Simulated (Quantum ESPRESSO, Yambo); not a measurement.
A series of runs on GaN (F-43m).

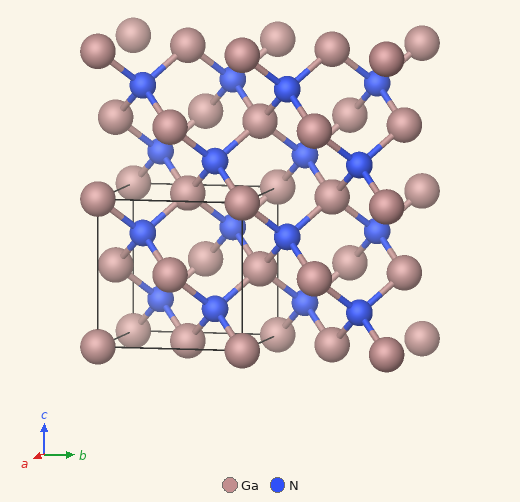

The structure (gallium pink, nitrogen blue). Bonds to atoms that aren't drawn are left out. 1×2×2 conventional cells are drawn. Some periodic images of atoms are drawn too.

The structure is cubic, space group F-43m (No. 216). Conventional cell: a = 4.507 Å, b = 4.507 Å, c = 4.507 Å, α = 90.00°, β = 90.00°, γ = 90.00°. Ga has 4 N at 1.95 Å nearest. Nearest to N lie 4 Ga at 1.95 Å. Farther neighbours and most contacts between anions are not listed.

```cif
data_structure
_symmetry_space_group_name_H-M 'P 1'
_symmetry_Int_Tables_number 1
_cell_length_a 3.1869
_cell_length_b 3.1869
_cell_length_c 3.1869
_cell_angle_alpha 60.000
_cell_angle_beta 60.000
_cell_angle_gamma 60.000
_cell_volume 22.89
loop_
_atom_site_label
_atom_site_type_symbol
_atom_site_fract_x
_atom_site_fract_y
_atom_site_fract_z
_atom_site_occupancy
Ga1 Ga 0.00000 0.00000 0.00000 1
N2 N 0.75000 0.75000 0.75000 1
```

The cell and positions are those that the Materials Project relaxed with its own functionals (PBE, PBE+U or r2SCAN), kept fixed. This is not the form that GaN usually takes at ambient conditions.

Binding of the lowest exciton below the direct gap on several meshes. The term is the screened Coulomb energy of one cell of the mesh. Program: Yambo 5.3.0.

```csv
run,mesh cell's Coulomb term (eV),binding (eV)
12×12×12,0.2124,0.188
10×10×10,0.2528,0.221
8×8×8,0.3079,0.267
4×4×4,0.3988,0.321
```

Question: Fit the values against the mesh cell's Coulomb term by a straight line and predict the withheld run, 6×6×6 (mesh cell's Coulomb term = 0.3748). How good is the prediction?

Least squares: the means are x = 0.293 and y = 0.249 eV; Σ(x − x̄)(y − ȳ) = 0.01389 and Σ(x − x̄)² = 0.01952, so the slope is 0.7115.

binding: 0.041 +0.7115 x eV, with an r.m.s. residual of 0.005 eV. It predicts 0.308 eV; the run gave 0.320 eV, a miss of +0.012 eV, 9 % of the range of the series. The form holds roughly.

With all rows in place the slope between neighbours lies between +0.03374 and +0.8321, so the series is no line and its intercept is not to be trusted; the two rows nearest to it give 0.011 eV.

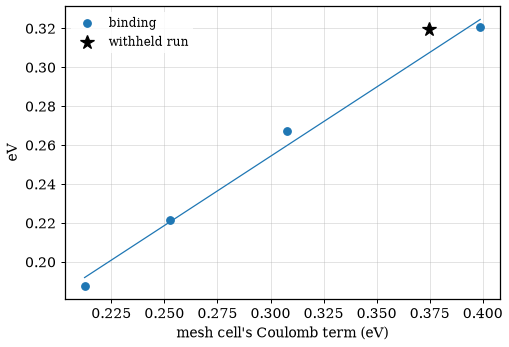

The fit and the withheld run.

The binding follows the mesh's own term while the mesh is too coarse to resolve the exciton, and levels off only beyond that, so no converged binding can be read from this line.

Limits: not at the basis limit; no spin-orbit coupling; coarse k mesh.

Measured cost of this study's runs, whether or not they are used above (PBE, GaN, 2 atoms, cutoff 104 Ry), all on 8 MPI ranks of Arm Neoverse V2, shared host:

| program | run | k-mesh | bands | wall time |
| --- | --- | --- | --- | --- |
| Quantum ESPRESSO's pw.x | SCF | 8×8×8 | – | 4.3 s |
| Quantum ESPRESSO's pw.x | states at fixed density | 6×6×6 | 21 | 1.3 s |
| Quantum ESPRESSO's pw.x | states at fixed density | 8×8×8 | 21 | 1.8 s |
| Quantum ESPRESSO's pw.x | states at fixed density | 10×10×10 | 21 | 2.2 s |
| Quantum ESPRESSO's pw.x | states at fixed density | 12×12×12 | 21 | 3 s |

Each time is that of one step. Some steps read the files of earlier runs, which need not all be listed here.

[Paths, hosts, dates, memory and timing lines, banners, echoed tables and standing remarks are left out of the program output.]

[Logs are printed without paths, hosts, clocks, repeated set-up lines and the standing remarks that a program may print on its own settings, such as how far it seeks lower states.]

[Runs of the session that timed out or met a known fault of the program may be left out.]

[Hosts, paths, dates, database ids (printed as entryN), source tags and the programs' standing remarks are cut or masked in the printed files.]

[This study's Quantum ESPRESSO runs used version 7.5.]
